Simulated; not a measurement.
# MoS2: two normal modes frozen in, part 2 of 2

Aim: map the energy of MoS2 (R-3m, No. 166; 3 atoms in the cell) over two coordinates, and find its wells, ridges and stiffness.

DFT PBE+D3(BJ), scalar-relativistic, plane waves, PAW. Earlier steps stand in the parts before.

## (11) Changed: dr2_threshold 1.0e-09, ecutwfc left out

The COD entry's cell or inner coordinates are ideal or old and differ from later refinements, so a difference from it is no clean test against experiment.

input.yaml reads:

```yaml
crystal:
  lattice:
    - [1.5671157387, 0.9047746936, 5.9549887142]
    - [-1.5671157387, 0.9047746936, 5.9549887142]
    - [0.0, -1.8095493872, 5.9549887142]
  atoms:
    - { symbol: Mo, position: [0.0313231743, -0.0172898135, -0.0140333608] }
    - { symbol: S, position: [0.7094980434, 0.782243149, 0.777370151] }
    - { symbol: S, position: [0.1967571478, 0.2695022534, 0.2646292554] }
kpoints:
  mp_grid: { grid: [15, 15, 15] }
hamiltonian:
  xc: pbe
  pseudopotentials: { kind: paw, paw: { folder: soft_1 } }
  dispersion: d3bj
scf:
  occupations: { method: gaussian, width: 0.15 }
  convergence: { dr2_threshold: 1.0e-09 }
output:
  forces: true
  eigenvalues: true
  stress: true
```

The run is started by

```bash
$ dft run input.yaml --threads 2 --pin off --max-ram 4096MiB --backend cpu --events-out ev --progress --plain --runs-dir out
```

What it wrote, shortened:

```text
Warning: output.stress: scf.convergence.dr2_threshold = 1e-9 eV is looser than the 3e-10 eV advised for a printed stress (1e-10 eV for each atom of the cell: 3). What an SCF threshold leaves in a stress goes as its square root, and in the free energy as the threshold itself, and one [...]
Warning: RAYON_NUM_THREADS=2 ignored (pool sized by the plan → 2); use --threads N
[...]
Pseudopotentials: kind: paw
Pseudopotential: Mo, paw, valence charge 14, recommended cutoff 420 eV (normal), <dir>
Pseudopotential: S, paw, valence charge 6, recommended cutoff 420 eV (normal), <dir>
Functional definition: PBE
[...]
Crystal: 3 atoms, lattice volume = 50.661 Å³
Basis set: ecut = 420 eV, 997 PW (Γ), FFT grids on a1−a3, a2−a3, a3, exchange–correlation on 48×48×90 points (8 copies of the dense FFT grid, shifted against one another)
Bands: 17, of which v1, the nominal top of the filled ones, is band 13 counted from 1 (12 counted from 0)
Symmetry: 1 space group operations
Space group: P1 (ITA 1), of the structure as read, at distance tolerance 3.7e-5 Å
k-points: 1688 of 3375 (time reversal used)
[...]
SCF iter   1: F=—  HF=-6763.821318 eV  |F-HF|=—  |Δ(HF+E_count)|=         —  Δρ=5.95e-2  dr2=2.24e0  ethr=3.10e-3  ⟨swp⟩=6.0  Hψ=167644  notcnv=0
[...]
SCF iter  10: F=-6763.100344 eV  HF=-6763.100344 eV  |F-HF|=6.64e-11  |Δ(HF+E_count)|=   1.11e-9  Δρ=4.81e-7  dr2=1.52e-10  ethr=3.85e-12  ⟨swp⟩=6.1  Hψ=136490  notcnv=0
[...]
SCF converged after 10 iterations
Free energy (F): -6763.100344 eV
[...]
E sigma→0 (E₀):  -6763.095446 eV
Entropy (-TS):   -0.009796 eV (-3.265 meV/atom)
Fermi energy:    12.042008 eV
[...]
--- Forces (eV/Å), atoms counted from 1 ---
  atom   1  Mo    -1.92439901    -0.96493082    -0.11330456
  atom   2  S      1.12005018     0.60393563     0.31973253
  atom   3  S      0.80434809     0.36099482    -0.20642718
[...]
--- Stress (GPa, compression-positive) ---
        3.326521       1.536935       1.582007
        1.536935       1.086634       1.213433
        1.582007       1.213433       2.743200
  P = ⅓ Tr σ = 2.3855 GPa (23.855 kbar)
--- Band table (eV; the first three rows and the last of 1688) ---
  k-point 0: bands = ["-49.6432", "-23.7888", "-23.5900", "-23.5516", "-3.2504", "-1.5258", "4.7938", "8.3020", "8.3776", "10.0879", "10.6083", "10.6452", "10.9132", "12.6321", "12.7313", "14.8962", "15.0988"]
[...]
```

Run time: 2.3 min. Hardware: 2 threads of Arm Neoverse N1, shared host; peak memory 1.6 GiB.

| run | ending | energy change | pressure (GPa) | gap (eV) | force (eV/Å) | cycles | time |
| --- | --- | --- | --- | --- | --- | --- | --- |
| step 10 | converged | 0 | 2.4 | 0.00 | 2.16 | 8 | 2.1 min |
| variant | converged | 0.0 meV/atom | 2.4 | 0.00 | 2.16 | 10 | 2.3 min |

Same state: the changed convergence setting leaves the energy within 0.5 meV/atom. Cost: 10 SCF cycles against 8.

## (12) Grid point (−0.057 Å, −0.114 Å)

input.yaml reads:

```yaml
crystal:
  lattice:
    - [1.5671157387, 0.9047746936, 5.9549887142]
    - [-1.5671157387, 0.9047746936, 5.9549887142]
    - [0.0, -1.8095493872, 5.9549887142]
  atoms:
    - { symbol: Mo, position: [0.0261866077, 0.0018801138, -0.0280667216] }
    - { symbol: S, position: [0.7171844682, 0.753557021, 0.7983698541] }
    - { symbol: S, position: [0.2044435726, 0.2408161254, 0.2856289585] }
basis:
  ecutwfc: 420
kpoints:
  mp_grid: { grid: [15, 15, 15] }
hamiltonian:
  xc: pbe
  pseudopotentials: { kind: paw, paw: { folder: soft_1 } }
  dispersion: d3bj
scf:
  occupations: { method: gaussian, width: 0.15 }
output:
  forces: true
  stress: true
  eigenvalues: true
```

The run is started by

```bash
$ dft run input.yaml --threads 2 --pin off --max-ram 4096MiB --backend cpu --events-out ev --progress --plain --runs-dir out
```

What it wrote, shortened:

```text
Warning: RAYON_NUM_THREADS=2 ignored (pool sized by the plan → 2); use --threads N
[...]
[... 4 set-up lines as earlier in the session ...]
[...]
Crystal: 3 atoms, lattice volume = 50.661 Å³
Basis set: ecut = 420 eV, 997 PW (Γ), FFT grids on a1−a3, a2−a3, a3, exchange–correlation on 48×48×90 points (8 copies of the dense FFT grid, shifted against one another)
Bands: 17, of which v1, the nominal top of the filled ones, is band 13 counted from 1 (12 counted from 0)
[... 2 set-up lines as earlier in the session ...]
k-points: 1688 of 3375 (time reversal used)
[...]
SCF iter   1: F=—  HF=-6763.821884 eV  |F-HF|=—  |Δ(HF+E_count)|=         —  Δρ=5.95e-2  dr2=2.24e0  ethr=3.10e-3  ⟨swp⟩=6.0  Hψ=168625  notcnv=0
[...]
SCF iter   8: F=-6763.100779 eV  HF=-6763.100779 eV  |F-HF|=2.50e-8  |Δ(HF+E_count)|=   2.12e-6  Δρ=7.73e-6  dr2=3.24e-8  ethr=3.85e-10  ⟨swp⟩=8.5  Hψ=169525  notcnv=0
[...]
SCF converged after 8 iterations
Free energy (F): -6763.100779 eV
[...]
E sigma→0 (E₀):  -6763.095814 eV
Entropy (-TS):   -0.009930 eV (-3.310 meV/atom)
Fermi energy:    12.043361 eV
[...]
--- Forces (eV/Å), atoms counted from 1 ---
  atom   1  Mo    -0.95660890    -1.91807747     0.02055419
  atom   2  S      0.64929076     0.83387095     0.25241204
  atom   3  S      0.30731604     1.08420235    -0.27296818
[...]
--- Stress (GPa, compression-positive) ---
        1.132315       1.387383       1.697063
        1.387383       3.280829      -1.245996
        1.697063      -1.245996       2.738116
  P = ⅓ Tr σ = 2.3838 GPa (23.838 kbar)
--- Band table (eV; the first three rows and the last of 1688) ---
  k-point 0: bands = ["-49.6432", "-23.7873", "-23.5951", "-23.5478", "-3.2503", "-1.5258", "4.7938", "8.3071", "8.3722", "10.0824", "10.5726", "10.7585", "10.8389", "12.6397", "12.7266", "14.8874", "15.1083"]
[...]
```

It took 2.1 min on 2 threads of Arm Neoverse N1, shared host; peak memory 1.6 GiB.

Energy on the map's scale: 0.20 eV.

## (13) The run at (−0.114 Å, −0.114 Å)

Edit input.yaml of step 12 so:

```diff
@@ -6,5 +6,5 @@
   atoms:
-    - { symbol: Mo, position: [0.0261866077, 0.0018801138, -0.0280667216] }
-    - { symbol: S, position: [0.7171844682, 0.753557021, 0.7983698541] }
-    - { symbol: S, position: [0.2044435726, 0.2408161254, 0.2856289585] }
+    - { symbol: Mo, position: [0.0383398547, -0.0102731331, -0.0280667216] }
+    - { symbol: S, position: [0.6989981918, 0.7717432975, 0.7983698541] }
+    - { symbol: S, position: [0.1862572962, 0.2590024019, 0.2856289585] }
 basis:
```

The run is started by

```bash
$ dft run input.yaml --threads 2 --pin off --max-ram 4096MiB --backend cpu --events-out ev --progress --plain --runs-dir out
```

What it wrote, shortened:

```text
[...]
SCF converged after 8 iterations
Free energy (F): -6762.957773 eV
[...]
E sigma→0 (E₀):  -6762.952956 eV
Entropy (-TS):   -0.009633 eV (-3.211 meV/atom)
Fermi energy:    12.058146 eV
[...]
--- Forces (eV/Å), atoms counted from 1 ---
  atom   1  Mo    -2.08426499    -2.06060620    -0.16353801
  atom   2  S      1.37186321     1.01959756     0.54158604
  atom   3  S      0.71239372     1.04100078    -0.37803343
[...]
--- Stress (GPa, compression-positive) ---
        3.483029       2.564261       3.310412
        2.564261       3.220705      -0.086800
        3.310412      -0.086800       4.738082
  P = ⅓ Tr σ = 3.8139 GPa (38.139 kbar)
--- Band table (eV; the first three rows and the last of 1688) ---
  k-point 0: bands = ["-49.6086", "-23.7834", "-23.5664", "-23.5054", "-3.2511", "-1.5296", "4.8081", "8.3111", "8.4243", "9.8814", "10.4277", "10.7033", "10.8676", "12.8471", "12.9568", "14.7778", "15.0825"]
[...]
```

Run time: 2.1 min. Hardware: 2 threads of Arm Neoverse N1, shared host; peak memory 1.6 GiB.

That is 0.34 eV from the zero.

## (14) All points together

16 points were computed, 33 more follow by symmetry. Energies in eV, from the relaxed high-symmetry cell:

```tsv
amplitude of mode 5 (228 cm⁻¹), largest displacement (Å) ↓, amplitude of mode 4 (228 cm⁻¹), largest displacement (Å) →	−0.171	−0.114	−0.057	0.000	0.057	0.114	0.171
0.171	0.87	0.60	0.44	0.40	0.44	0.60	0.87
0.114	0.60	0.34	0.20	0.16	0.20	0.34	0.60
0.057	0.45	0.20	0.07	0.03	0.07	0.20	0.45
0.000	0.39	0.16	0.03	0.00	0.03	0.16	0.39
−0.057	0.45	0.20	0.07	0.03	0.07	0.20	0.45
−0.114	0.60	0.34	0.20	0.16	0.20	0.34	0.60
−0.171	0.87	0.60	0.44	0.40	0.44	0.60	0.87
```

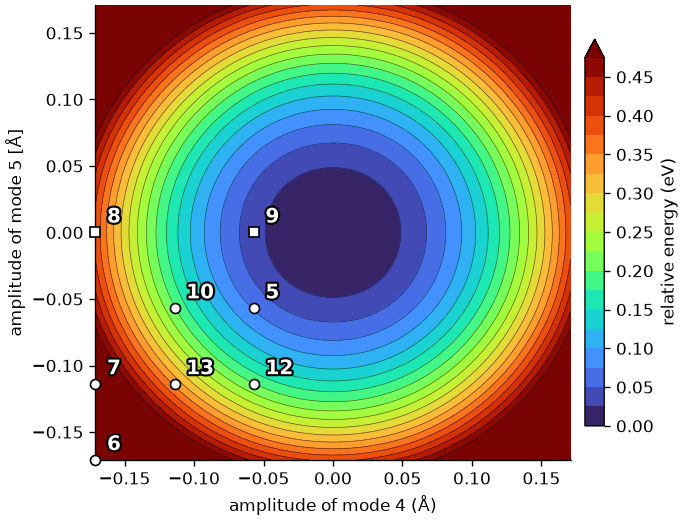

The map; numbers mark the steps of this session that print a point's run. In the figure: filled contours, one colour for all values above the top of the scale. Between grid points the surface is interpolated.

The pressure (GPa) at each point:

| amplitude of mode 5 (228 cm⁻¹), largest displacement (Å) ↓, amplitude of mode 4 (228 cm⁻¹), largest displacement (Å) → | −0.171 | −0.114 | −0.057 | 0.000 | 0.057 | 0.114 | 0.171 |
| --- | --- | --- | --- | --- | --- | --- | --- |
| 0.171 | 8.5 | 6.2 | 4.8 | 4.3 | 4.8 | 6.2 | 8.5 |
| 0.114 | 6.2 | 3.8 | 2.4 | 1.9 | 2.4 | 3.8 | 6.2 |
| 0.057 | 4.8 | 2.4 | 1.0 | 0.5 | 1.0 | 2.4 | 4.8 |
| 0.000 | 4.3 | 1.9 | 0.5 | 0.0 | 0.5 | 1.9 | 4.3 |
| −0.057 | 4.8 | 2.4 | 1.0 | 0.5 | 1.0 | 2.4 | 4.8 |
| −0.114 | 6.2 | 3.8 | 2.4 | 1.9 | 2.4 | 3.8 | 6.2 |
| −0.171 | 8.5 | 6.2 | 4.8 | 4.3 | 4.8 | 6.2 | 8.5 |

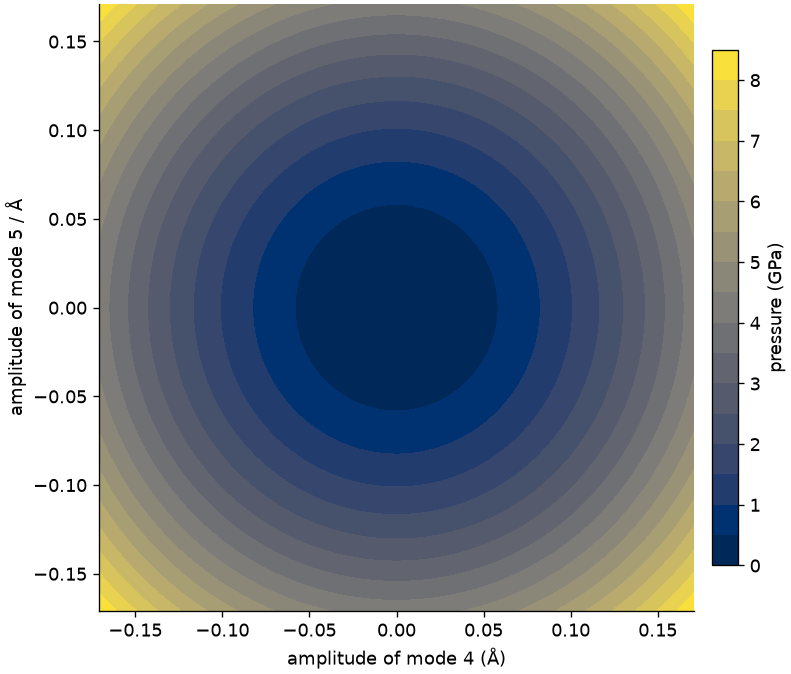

The pressure over the grid. In the figure: filled contours.

## (15) Outcome

What follows sums up all 2 parts.

| quantity | value |
| --- | --- |
| lowest point | (0.000 Å, 0.000 Å), 0.00 eV |
| highest computed point | (−0.171 Å, −0.171 Å), 0.87 eV above the lowest |
| modes | 9 from 0 to 400 cm⁻¹ |
| pressure (GPa) | 0.0 at (0.000 Å, 0.000 Å) to 8.5 at (−0.171 Å, −0.171 Å); 0.0 at the lowest point |
| time for all points | 26 min on 2 threads, shared host |
| step 11, run with dr2_threshold 1.0e-09, ecutwfc left out (against step 10) | 0.0 meV/atom |

**Reading.** No mode of this cell is imaginary beyond 10 cm⁻¹; other wave vectors were not probed. The lowest computed point is at (0.000 Å, 0.000 Å), which is the relaxed high-symmetry cell itself. No other kind of well shows on this grid. The highest computed point, (−0.171 Å, −0.171 Å), lies 0.87 eV above the lowest. Round the minimum the two coordinates are nearly uncoupled. A rigid map gives upper bounds: relaxing the other coordinates can only lower a point.
